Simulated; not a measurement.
# C₂H₇Al₂NO: a spread of methods and bases, part 2 of 2

Gaussian basis; the settings change from run to run. The steps go on from the part before.

### Step 8. HF/cc-pVTZ

in.yaml

```yaml
crystal:
  periodic: [false, false, false]
  atoms:
    - {symbol: Al, position_ang: [0.070914, -2.042051, 1.599833]}
    - {symbol: N, position_ang: [-0.581140, -1.153906, 0.107678]}
    - {symbol: C, position_ang: [-0.262278, 0.024706, -0.357001]}
    - {symbol: Al, position_ang: [-0.452519, 1.573629, -1.743742]}
    - {symbol: C, position_ang: [0.757199, 0.919509, 0.281151]}
    - {symbol: O, position_ang: [0.779171, 2.048888, -0.525011]}
    - {symbol: H, position_ang: [1.166137, -1.324921, 2.462977]}
    - {symbol: H, position_ang: [-0.586503, -3.455559, 1.812849]}
    - {symbol: H, position_ang: [-1.290153, -1.621995, -0.450174]}
    - {symbol: H, position_ang: [0.086133, 1.152754, -3.191336]}
    - {symbol: H, position_ang: [-1.880133, 2.291573, -1.647326]}
    - {symbol: H, position_ang: [1.739026, 0.409739, 0.336136]}
    - {symbol: H, position_ang: [0.474643, 1.142934, 1.328564]}
basis:
  gaussian: {orbitals: cc-pVTZ}
hamiltonian: {xc: {name: HF}}
```

Started as:

```sh
$ dft run in.yaml --threads 4 --pin off --events-out ev --progress --plain --max-ram 10444MiB
```

The program printed:

```text
Functional definition: HF
  name "HF"
  cite "Fock, Z. Phys. 61, 126 (1930) doi:10.1007/BF01340294"
  parent pbe
  exchange = exact_x
  correlation = 0
1973 factors; their error is unknown
mean field evaluation 1: about -18853.9960 eV, gradient 4.4e1 eV
mean field evaluation 2: about -18857.5830 eV, gradient 2.6e1 eV
mean field evaluation 4: about -18858.8493 eV, gradient 1.3e0 eV
mean field evaluation 8: about -18858.8560 eV, gradient 4.4e-2 eV
mean field -18859.07179501 eV, -693.0581053285 hartree, gradient 1.6e-5 eV, S^2 0.000000; 0 other end points of the search recorded, 0 dependent functions left out
reference -18859.07179501 eV, -693.0581053285 hartree; 30, 30 occupied and 256, 256 virtual orbitals, 1973 factors
Total energy: -18859.07179501 eV, -693.0581053285 hartree
```

It took 1.3 s on 4 threads of Intel Xeon 6975P-C, shared host; peak memory 0.69 GiB.

### Step 9. r2SCAN/aug-cc-pVTZ

Set apart from the defaults: the search for lower states set to full.

in.yaml, as its differences from that of step 8:

```diff
@@ -17,3 +17,5 @@
 basis:
-  gaussian: {orbitals: cc-pVTZ}
-hamiltonian: {xc: {name: HF}}
+  gaussian: {orbitals: aug-cc-pVTZ}
+hamiltonian: {xc: {name: r2SCAN}}
+scf: {lower_state_search: full}
+output: {forces: true}
```

The command is unchanged.

The program printed:

```text
Functional definition: r2SCAN
  name "r2SCAN"
  cite "Furness, Kaplan, Ning, Perdew & Sun, J. Phys. Chem. Lett. 11, 8208 (2020) doi:10.1021/acs.jpclett.0c02405"
  cite "Furness, Kaplan, Ning, Perdew & Sun, J. Phys. Chem. Lett. 11, 9248 (2020) doi:10.1021/acs.jpclett.0c03077"
  parent r2scan
  parameter k0 = 0.174
  parameter k1 = 0.065
  parameter a1 = 4.9479
  exchange = r2scan_x(k0 = k0, k1 = k1, a1 = a1)
  correlation = r2scan_c
1970 factors; their error is unknown
mean field evaluation 1: about -18903.6934 eV, gradient 7.9e1 eV
mean field evaluation 2: about -18715.7182 eV, gradient 2.1e2 eV
mean field evaluation 4: about -18915.2982 eV, gradient 2.2e1 eV
mean field evaluation 8: about -18916.7152 eV, gradient 5.6e-1 eV
mean field evaluation 16: about -18916.6728 eV, gradient 7.0e-3 eV
mean field evaluation 32: about -18848.9447 eV, gradient 9.7e1 eV
mean field -18916.67276216 eV, -695.1749018282 hartree, gradient 5.1e-5 eV, S^2 0.000000; 0 other end points of the search recorded, 0 dependent functions left out
the calculation of the forces begins
reference -18916.67279010 eV, -695.1749028547 hartree; 30, 30 occupied and 415, 415 virtual orbitals, 1970 factors
Total energy: -18916.67279010 eV, -695.1749028547 hartree
Atom 0 at     0.070914    -2.042051     1.599833 Å, force     0.024685    -0.059011     0.074275 eV/Å
Atom 1 at    -0.581140    -1.153906     0.107678 Å, force    -0.064779    -0.279974     0.127090 eV/Å
Atom 2 at    -0.262278     0.024706    -0.357001 Å, force    -0.028994     0.277828    -0.246215 eV/Å
Atom 3 at    -0.452519     1.573629    -1.743742 Å, force    -0.101104    -0.098969    -0.054624 eV/Å
Atom 4 at     0.757199     0.919509     0.281151 Å, force    -0.008068    -0.212866     0.148661 eV/Å
Atom 5 at     0.779171     2.048888    -0.525011 Å, force     0.168071     0.375227    -0.064577 eV/Å
Atom 6 at     1.166137    -1.324921     2.462977 Å, force     0.008836     0.008793     0.004992 eV/Å
Atom 7 at    -0.586503    -3.455559     1.812849 Å, force    -0.005493    -0.011989     0.001669 eV/Å
Atom 8 at    -1.290153    -1.621995    -0.450174 Å, force    -0.032289    -0.019712    -0.026666 eV/Å
Atom 9 at     0.086133     1.152754    -3.191336 Å, force     0.000467     0.008032    -0.019252 eV/Å
Atom 10 at    -1.880133     2.291573    -1.647326 Å, force    -0.011199     0.014877    -0.010995 eV/Å
Atom 11 at     1.739026     0.409739     0.336136 Å, force     0.039728    -0.009603     0.020891 eV/Å
Atom 12 at     0.474643     1.142934     1.328564 Å, force     0.010141     0.007368     0.044750 eV/Å
Dipole moment:    -0.090375    -1.351792     0.883899 e Å
```

Run time: 11 s. Hardware: 4 threads of Intel Xeon 6975P-C, shared host; peak memory 1.4 GiB.

Largest force 0.416 eV/Å, dipole 7.77 D.

### Step 10. PBEsol/def2-TZVPP

This run has multiplicity 3, the search for lower states set to off.

in.yaml, as its differences from that of step 9:

```diff
@@ -17,5 +17,5 @@
 basis:
-  gaussian: {orbitals: aug-cc-pVTZ}
-hamiltonian: {xc: {name: r2SCAN}}
-scf: {lower_state_search: full}
-output: {forces: true}
+  gaussian: {orbitals: def2-TZVPP}
+magnetization: {spin_polarized: true, initial_magnetization: 2}
+hamiltonian: {xc: {name: PBEsol}}
+scf: {lower_state_search: off}
```

The command is unchanged.

The program printed:

```text
Functional definition: PBEsol
  name "PBEsol"
  cite "Perdew et al., Phys. Rev. Lett. 100, 136406 (2008) doi:10.1103/PhysRevLett.100.136406"
  cite "Perdew, Burke & Ernzerhof, Phys. Rev. Lett. 77, 3865 (1996) doi:10.1103/PhysRevLett.77.3865"
  parent pbesol
  exchange = pbesol_x
  correlation = pbesol_c
these checks for a lower state are left out or cut short: stability, starts, cluster_reference, orbital_swaps, neighbouring_geometries, increment
1617 factors; their error is unknown
mean field evaluation 1: about -18834.4258 eV, gradient 6.6e1 eV
mean field evaluation 2: about -18537.3010 eV, gradient 2.1e2 eV
mean field evaluation 4: about -18841.8056 eV, gradient 5.7e1 eV
mean field evaluation 8: about -18855.9624 eV, gradient 7.3e0 eV
mean field evaluation 16: about -18856.2224 eV, gradient 1.1e0 eV
mean field -18856.21685699 eV, -692.9531882916 hartree, gradient 2.7e-6 eV, S^2 2.007150; 0 other end points of the search recorded, 0 dependent functions left out
reference -18856.21691973 eV, -692.9531905971 hartree; 31, 29 occupied and 275, 277 virtual orbitals, 1617 factors
Total energy: -18856.21691973 eV, -692.9531905971 hartree
Checks for a lower state left out: stability, starts, cluster_reference, orbital_swaps, neighbouring_geometries, increment
```

Wall time 3.4 s (4 threads of Intel Xeon 6975P-C, shared host); peak memory 0.53 GiB.

⟨S²⟩ 2.007.

### Step 11. All runs side by side

```
               level  charge  multiplicity              geometry  functions  energy (eV)   time
       SVWN5/cc-pVTZ       1             2                shaken        286   -18802.945   28 s
rPW86-PBE/def2-TZVPP       0             1                shaken        306   -18948.068  3.3 s
   CAM-B3LYP/cc-pVTZ       0             1               relaxed        286   -18919.153   19 s
      revPBE/cc-pVTZ       0             1                shaken        286   -18910.358  2.4 s
   B97M-V/def2-mTZVP       0             1  scaled, point charge        146   -18916.154  3.6 s
     B97M-V/def2-SVP       0             1                shaken        127   -18892.010  3.2 s
          HF/cc-pVTZ       0             1               relaxed        286   -18859.072  1.3 s
  r2SCAN/aug-cc-pVTZ       0             1               relaxed        445   -18916.673   11 s
   PBEsol/def2-TZVPP       0             3               relaxed        306   -18856.217  3.4 s
```

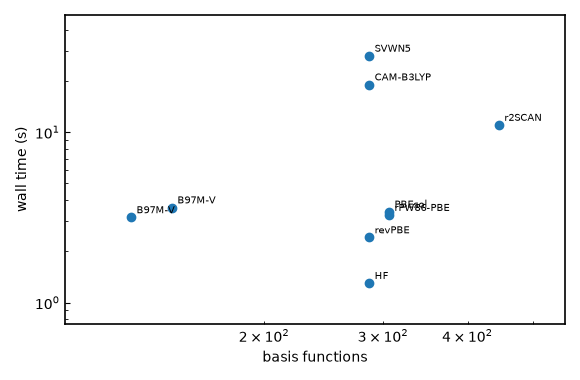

Wall time against the number of basis functions (shared host).

### Step 12. Summary of results

The summary covers parts 1 to 2.

| quantity | value |
| --- | --- |
| runs | 9 |
| quickest | HF/cc-pVTZ, 1.3 s |
| slowest | SVWN5/cc-pVTZ, 28 s |
| spread of total energies, same state and geometry | 60.1 eV |
| dipole, same state and geometry | 7.77 to 8.11 D |

In words: SVWN5/cc-pVTZ took 22 times as long as HF/cc-pVTZ. The jobs differ in tasks and options as well as level. The totals spread over 60 eV; they can't be compared across methods or bases. At the PBE0-D4/def2-TZVP geometry and in the same state, the sound runs without point charges leave forces up to 0.42 eV/Å (r2SCAN/aug-cc-pVTZ), against 9.1 eV/Å where the atoms were moved.
